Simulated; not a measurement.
System: EuAl₄Si₂Rh₂ (slab).

Input

```
crystal:
  lattice:
    - [4.1994409099, 0.0, 0.0]
    - [0.0, 4.1994409099, 0.0]
    - [0.0, 0.0, 23.3023882536]
  atoms:
    - { symbol: Rh, position: [0.0, 0.0, 0.3218554218] }
    - { symbol: Al, position: [0.0, 0.5, 0.3817567379] }
    - { symbol: Al, position: [0.5, 0.0, 0.3817567379] }
    - { symbol: Si, position: [0.5, 0.5, 0.4490816817] }
    - { symbol: Eu, position: [0.0, 0.0, 0.5], spin: 7.57 }
    - { symbol: Si, position: [0.5, 0.5, 0.5509183183] }
    - { symbol: Al, position: [0.0, 0.5, 0.6182432621] }
    - { symbol: Al, position: [0.5, 0.0, 0.6182432621] }
    - { symbol: Rh, position: [0.0, 0.0, 0.6781445782] }
basis:
  ecutwfc: 420
kpoints:
  mp_grid: { grid: [6, 6, 1] }
hamiltonian:
  xc: pbe
  hubbard: { sites: [{ species: Eu, l: f, u_eff: 6.0 }] }
scf:
  occupations: { method: gaussian, width: 0.1 }
  lower_state_search: "off"
output:
  forces: true
  eigenvalues: true
  hubbard: { sites: [{ species: Eu, l: f }] }
  populations: true
  write_density: true
  write_potential: true
  elf: true
  volumetric_format: npy
magnetization:
  spin_polarized: true
efield:
  axis: 3
  dipole_correction: true
  ramp_width: 0.04
```

Launched as:

```sh
dft run input.yaml --threads 2 --pin off --max-ram 5632MiB --backend cpu --events-out ev --progress --plain --runs-dir out
```

Not relaxed (largest force 1.7 eV/Å); Hubbard U of 6 eV on Eu f only; spin-polarised.

All numbers below come from DFT PBE+U, scalar-relativistic, plane waves, PAW.

Question: What will maps of the valence pseudo-density, electron localisation function and spin density show?

Answer: Al–Rh (2.52 Å): the density is about 0.42 e/Å³ at the midpoint; the ELF is about 0.45 at the midpoint.
The largest spin moments sit on Eu: +6.9 μB in one cell of 9 atoms: a single local moment. The cell of the calculation (9 atoms) carries 7.2 μB of net spin moment.

Question: Does the calculation give a band gap?

Answer: It is gapless in this calculation (a metal or semimetal).

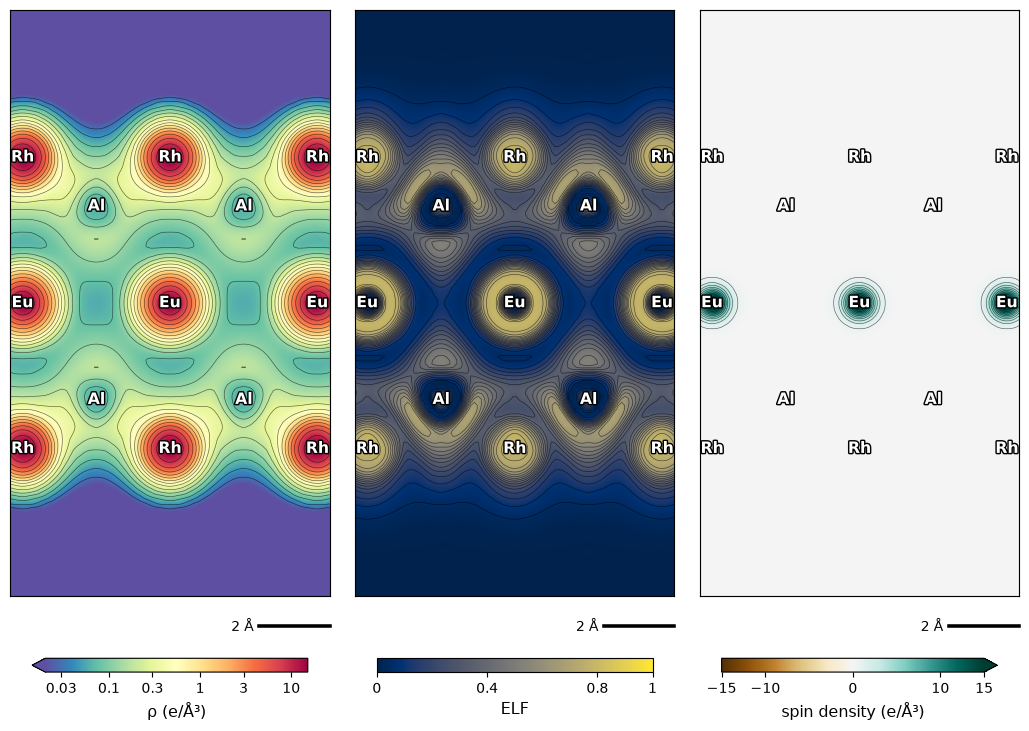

Computed valence pseudo-density, electron localisation function and spin density on the (010) plane of the calculation cell, a cut from vacuum to vacuum, in this order. 

In a PAW calculation such maps are meaningful between the atoms, not at the nuclei.

The PBE+U single point behind this (9 atoms in its input) took 37 s on 2 threads of Intel Xeon Platinum 8488C (Sapphire Rapids), with a peak memory of 0.93 GiB. The host was shared, so the time is rough. The program was a development build.
